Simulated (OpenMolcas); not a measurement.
**SiO: geometry relaxation (part 1 of 4)**

The run: geometry relaxation of SiO, SMILES O=[Si]. Method and program: B3LYP/6-31G*, RKS (OpenMolcas 26.06).

The geometry comes from this level: PBE0-D4/def2-TZVP.

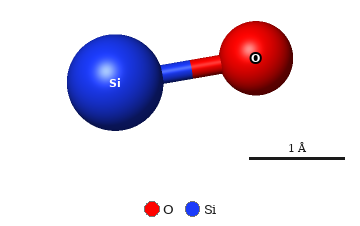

The starting structure (ball-and-stick view, seen at an oblique angle). Bond lengths as drawn: O–Si 1.51 Å.

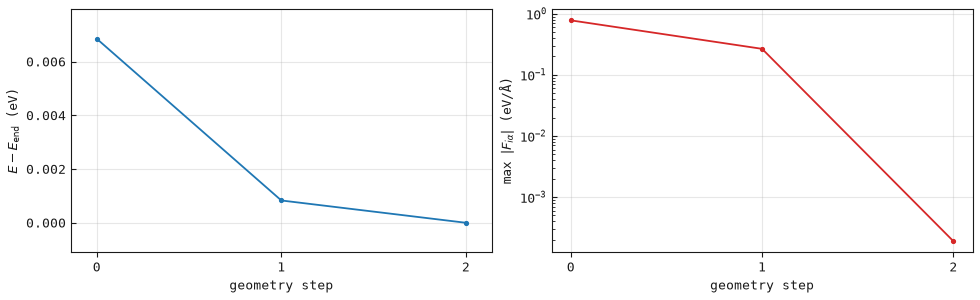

Progress of the relaxation, step by step (steps are counted from 0). The largest moves after the best rigid fit, 0.008 Å, are those of O1 and Si2. By element the largest moves are O 0.008 Å, Si 0.008 Å. Among the contacts that change: O1–Si2 1.509 → 1.524 Å. After 2 geometry steps the energy has fallen by 0.007 eV. Largest force component: 0.78 eV/Å at the start, 0.00019 eV/Å at the end. (Atoms are counted from 1 in the order of the input.)

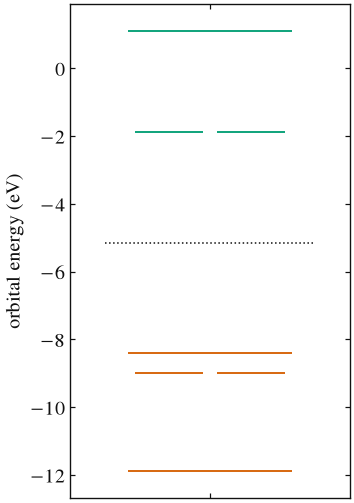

Orbital energies near the frontier; the dotted line parts filled from empty levels, and levels within 0.02 eV of each other stand side by side. Highest filled −8.41 eV, lowest empty −1.88 eV, 6.53 eV apart.

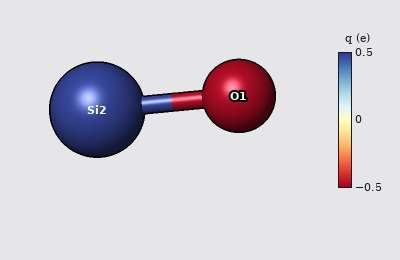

Mulliken charges, as the colour of each atom (ball-and-stick view, seen at a tilt; atoms are numbered from 1 in the order of the input). By element: O −0.47 and Si +0.47 e.

The input that produced these results follows, with the program's output.

The input:
```
* OSi Kohn-Sham DFT
&GATEWAY
BasLib
$CurrDir
BasisSet
O.6-31Gs....
O1 -0.640700 0.231500 -0.324000 angstrom
End of Basis
BasisSet
Si.6-31Gs....
Si2 0.640700 -0.231500 0.324000 angstrom
End of Basis
>>> EXPORT MOLCAS_MAXITER=50
>>> Do While
&SEWARD
&SCF
KSDFT
B3LYP
PrOrbitals
0
&SLAPAF
>>> EndDo
>>> COPY $Project.Opt.xyz $CurrDir/final.xyz
>>> COPY $Project.slapaf.h5 $CurrDir/final.slapaf.h5
&MCKINLEY
```

Command:
```bash
export MOLCAS_MEM=1860
pymolcas run.inp > run.log
```

What the program printed:
```
--- Start Module: gateway ---

                                              &GATEWAY

                       available to each process: 1.9 GB of memory, 1 thread

 Basis Set     1 Label: O.6-31GS....
 Basis set is read from library:.
 basistype.tbl is not found

 Basis Set     2 Label: SI.6-31GS....
 Basis set is read from library:.
 basistype.tbl is not found

++    Symmetry information:
      ---------------------

                    Character Table for C1

                             E
                    a        1  x, y, xy, Rz, z, xz, Ry, yz, Rx, I
--

++    Basis set information:
      ----------------------

      Basis set label: O.6-31GS.........

      Electronic valence basis set:
      ------------------
      Associated Effective Charge   8.000000 au
      Associated Actual Charge      8.000000 au
      Nuclear Model: Point charge

      Shell  nPrim  nBasis  Cartesian Spherical Contaminant
         s      10       3        X
         p       4       2        X
         d       1       1        X

      Basis set label: SI.6-31GS.........

      Electronic valence basis set:
      ------------------
      Associated Effective Charge  14.000000 au
      Associated Actual Charge     14.000000 au
      Nuclear Model: Point charge

      Shell  nPrim  nBasis  Cartesian Spherical Contaminant
         s      16       4        X
         p      10       3        X
         d       1       1        X
--

++    Molecular structure info:
      -------------------------

                    ************************************************
                    **** Cartesian Coordinates / bohr, angstrom ****
                    ************************************************

     Center  Label                x              y              z                     x              y              z
        1      O1              -1.210748       0.437472      -0.612271             -0.640700       0.231500      -0.324000
        2      SI2              1.210748      -0.437472       0.612271              0.640700      -0.231500       0.324000
--

            Nuclear Potential Energy             39.28333234 au

--- Stop Module: gateway /rc=_RC_ALL_IS_WELL_ ---

>>> EXPORT MOLCAS_MAXITER = 50

--- Start Module: seward ---

                                              &SEWARD

                       available to each process: 1.9 GB of memory, 1 thread

               SEWARD will generate:
                  Multipole Moment integrals up to order  2
                  Kinetic Energy integrals
                  Nuclear Attraction integrals (point charge)
                  One-Electron Hamiltonian integrals
                  Velocity integrals
                  Orbital angular momentum around (  0.3299  -0.1192   0.1668 )
                  Velocity quadrupole around (  0.3299  -0.1192   0.1668 )
                  Two-Electron Repulsion integrals

                   Integrals are discarded if absolute value <: 1.00E-14
                   Integral cutoff threshold is set to       <: 1.00E-16

            Nuclear Potential Energy             39.28333234 au

      Basis set specifications :
      Symmetry species         a
      Basis functions           34

--- Stop Module: seward /rc=_RC_ALL_IS_WELL_ ---
--- Module seward spent 1 second ---

--- Start Module: scf ---

                                                &SCF

                       available to each process: 1.9 GB of memory, 1 thread

 ###############################################################################
 ###     Minimized-density-differences option turned off!                    ###
 ###############################################################################
++    Input section:
      --------------

      Header of the integral files:

      Cartesian coordinates in angstrom:
      -----------------------------------------------------
      No.  Label        X            Y            Z
      -----------------------------------------------------
       1   O1        -0.64070000   0.23150000  -0.32400000
       2   SI2        0.64070000  -0.23150000   0.32400000
      -----------------------------------------------------
      Nuclear repulsion energy =   39.28333234
--

++    Orbital specifications:
      -----------------------

      Symmetry species               1
                                     a
      Frozen orbitals                0
      Occupied orbitals             11
      Secondary orbitals            23
      Deleted orbitals               0
      Total number of orbitals      34
      Number of basis functions     34
--

      Molecular charge                           0.000

      Numerical integration parameters
      --------------------------------
      Radial quadrature type:                         MHL
      Size of radial grid:                            75
      Lebedev angular grid:                           29
      Angular grid pruned with the crowding factor:  3.00E+00
                                 and fading factor:  6.00E+00
      Screening threshold for integral computation:   1.00E-11
      Radial quadrature accuracy:                     1.00E-25
      Maximum batch size:                             128
      AO values are stored on disk
      The same grid will be used for all iterations.

      DFT functional specifications
      -----------------------------
      Using Libxc version: 6.2.2
      Please cite the following reference:
      S. Lehtola, C. Steigemann, M. J.T. Oliveira, and M. A.L. Marques.,  SoftwareX 7, 1–5 (2018) doi:10.1016/j.softx.2017.11.002

      * B3LYP

++    Optimization specifications:
      ----------------------------

      SCF Algorithm: Conventional
      D(i)-D(i-1) density differences are used
      Number of density matrices in core                 5
      Maximum number of NDDO SCF iterations            400
      Maximum number of HF SCF iterations              400
      Threshold for SCF energy change             1.00E-09
      Threshold for density matrix                1.00E-04
      Threshold for Fock matrix                   1.50E-04
      Threshold for linear dependence             1.00E-09
      Threshold at which DIIS is turned on        1.50E-01
      Maximum depth in the DIIS procedure                5
      Maximum depth in the BFGS Hessian update          30
      Threshold at which QNR/C2DIIS is turned on  7.50E-02
      Threshold for Norm(delta) (QNR/C2DIIS)      1.00E-03
      All orbitals punched on: SCFORB
--

      Input vectors read from INPORB
      Orbital file label: *Guess orbitals

++ Convergence information
                                   B3LYP      iterations: Energy and convergence statistics

Iter     Tot. B3LYP      One-elec.       Two-elec.     Energy      Max Dij or  Max Fij      DNorm      TNorm      AccCon     Time
         Energy          Energy          Energy        Change      Delta Norm                                                in Sec.
   1  -364.426174650  -608.202425189   204.492918197   0.00E+00    7.53E-01*   1.94E-01*    6.42E+00   1.28E+02   None         0.
   2  -362.293350150  -598.927839814   197.351157323   2.13E+00*   3.50E-01*   8.06E-02*    4.36E+00   1.23E+02   EDIIS        0.
   3  -364.583403373  -605.315360931   201.448625216  -2.29E+00*   2.45E-01*   6.77E-02*    1.81E+00   1.26E+02   EDIIS        0.
   4  -364.647033946  -608.412686539   204.482320251  -6.36E-02*   5.66E-02*   3.34E-02*    6.90E-01   1.28E+02   EDIIS        0.
   5  -364.715019446  -606.279922124   202.281570337  -6.80E-02*   8.70E-03*   8.40E-03*    2.61E-01   1.27E+02   c2DIIS       0.
   6  -364.719700577  -606.879986775   202.876953856  -4.68E-03*   9.48E-03*   2.54E-03*    8.67E-02   1.27E+02   QNRc2DIIS    0.
   7  -364.719671148  -606.855838370   202.852834881   2.94E-05*   7.57E-03*   2.75E-03*    5.08E-02   1.27E+02   QNRc2DIIS    0.
   8  -364.719731870  -606.777610814   202.774546602  -6.07E-05*   3.46E-03*   1.46E-03*    2.18E-02   1.27E+02   QNRc2DIIS    0.
   9  -364.719762554  -606.835339857   202.832244961  -3.07E-05*   2.66E-05    1.04E-05     1.60E-02   1.27E+02   QNRc2DIIS    0.
  10  -364.719762556  -606.834866462   202.831771564  -1.37E-09*   5.73E-06    1.71E-06     2.02E-04   1.27E+02   QNRc2DIIS    0.
  11  -364.719762556  -606.834903636   202.831808738  -5.28E-11    3.93E-07    1.76E-07     3.03E-05   1.27E+02   QNRc2DIIS    0.

       Convergence after  11 Iterations
--

 *****************************************************************************************************************************
 *                                             SCF/KS-DFT Program, Final results                                             *
 *                                                       Final Results                                                       *
 *****************************************************************************************************************************

::    Total KS-DFT energy                            -364.7197625558
      One-electron energy                            -606.8349036357
      Two-electron energy                             202.8318087380
      Nuclear repulsion energy                         39.2833323419
      Kinetic energy (interpolated)                   363.1459948415
      Virial theorem                                    1.0043337053
      Total spin, S(S+1)                                0.0000000000
      Total spin, S                                     0.0000000000
      Max non-diagonal density matrix element           0.0000003323
      Max non-diagonal Fock matrix element              0.0000000726

      No orbitals printed

++    Molecular charges:
      ------------------

      Mulliken charges per centre
      ---------------------------

                O1      SI2
      Total    8.4679 13.5321

      N-E     -0.4679  0.4679

      Total electronic charge=   22.000000

      Total            charge=   -0.000000
--

++    Molecular properties:
      ---------------------

      Charge (e):
                      =   -0.0000
      Dipole Moment (debye):
      Origin of the operator (angstrom)=    0.1746   -0.0631    0.0883
                   X=  2.2081E+00               Y= -7.9784E-01               Z=  1.1166E+00           Total=  2.5998E+00
      Quadrupole Moment (debye*angstrom):
      Origin of the operator (angstrom)=    0.1746   -0.0631    0.0883
                  XX= -1.9012E+01              XY=  1.0325E+00              XZ= -1.4450E+00              YY= -1.6528E+01
                  YZ=  5.2213E-01              ZZ= -1.6886E+01
      In traceless form (debye*angstrom)
                  XX= -2.3056E+00              XY=  1.5487E+00              XZ= -2.1676E+00              YY=  1.4211E+00
                  YZ=  7.8319E-01              ZZ=  8.8454E-01
--

--- Stop Module: scf /rc=_RC_ALL_IS_WELL_ ---
--- Module scf spent 1 second ---

--- Start Module: slapaf ---

                                              &SLAPAF

                       available to each process: 1.9 GB of memory, 1 thread

--- Stop Module: slapaf /rc=_RC_INVOKED_OTHER_MODULE_ ---

--- Start Module: alaska ---

                                              &ALASKA

                       available to each process: 1.9 GB of memory, 1 thread

                     Threshold for contributions to the gradient: 1.000E-07

                    ********************************************
                    * Symmetry Adapted Cartesian Displacements *
                    ********************************************

           Irreducible representation : a
           Basis function(s) of irrep: x, y, xy, Rz, z, xz, Ry, yz, Rx, I

 Basis Label        Type   Center Phase
   1   O1           x         1     1
   2   O1           y         1     1
   3   O1           z         1     1
   4   SI2          x         2     1
   5   SI2          y         2     1
   6   SI2          z         2     1

                     No automatic utilization of translational and rotational invariance of the energy is employed.

 Rotational correction to the DFT gradient is turned off due to close-to-degeneracy problems!

 DFT contribution computed for a moving grid.

 Conventional ERI gradients!

 **************************************************
 *              Molecular gradients               *
 **************************************************

  Irreducible representation: a
 ------------------------------------------------------------------------------------------
                              X                       Y                       Z
 ------------------------------------------------------------------------------------------
  O1                1.51461620843651E-02   -5.47266508898936E-03    7.65936712235771E-03
  SI2              -1.51461620843722E-02    5.47266508898936E-03   -7.65936712235771E-03
 ------------------------------------------------------------------------------------------

--- Stop Module: alaska /rc=_RC_ALL_IS_WELL_ ---

--- Start Module: slapaf ---

                                              &SLAPAF

                       available to each process: 1.9 GB of memory, 1 thread

++       Slapaf input parameters:
         ------------------------

 Maximum number of iterations:                50
 Convergence test a la Schlegel.
 Convergence criterion on gradient/para.<=: 3.0E-04
 Convergence criterion on step/parameter<=: 3.0E-04
 Convergence criterion on energy change <=: 0.0E+00
 Parameters for step-restricted optimization
 Maximum step length (initial seed):       3.00E-01
```

The OpenMolcas run behind this (2 atoms in its input) took 19 s on one thread of Intel Xeon Platinum 8259CL (Skylake/Cascade Lake). The host was shared with other jobs, which can slow a run.
